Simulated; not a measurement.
# Counting the atoms in a cell of ThS

ThS (space group Fm3̄m, No. 225), with a = 5.707 Å. Cell and atoms were relaxed with r²SCAN with rVV10 dispersion.

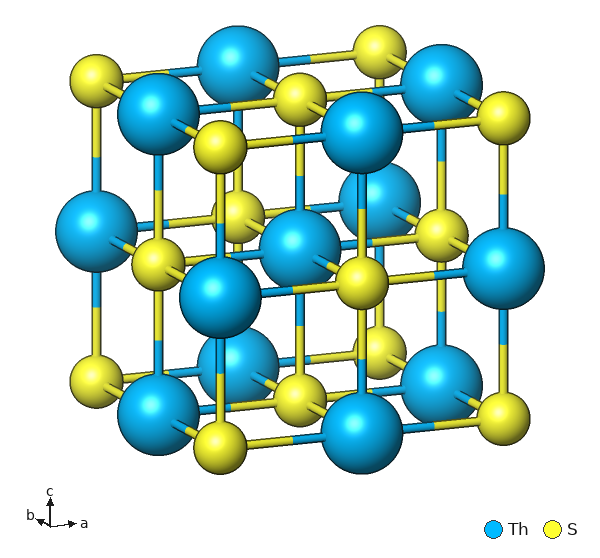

An atom on a face belongs half to this cell, one on an edge a quarter and one at a corner an eighth, since the neighbouring cells share it. That gives:

```
element        place  drawn  share of each  atoms
     Th   on an edge     12            1/4      3
     Th       inside      1              1      1
      S  at a corner      8            1/8      1
      S    on a face      6            1/2      3
```

So the cell holds 4 Th and 4 S, which is four formula units of ThS.

Its volume is 185.85 Å³ and the atoms in it weigh 1056.39 u, so the density is 1056.39 × 1.6605 / 185.85 = 9.44 g/cm³.

The run (cell relaxation, r2SCAN+rVV10, ThS, 2 atoms, k-mesh 8×8×8, cutoff 500 eV) took 12 s on 2 threads of Intel Xeon Platinum 8488C (Sapphire Rapids), shared host.
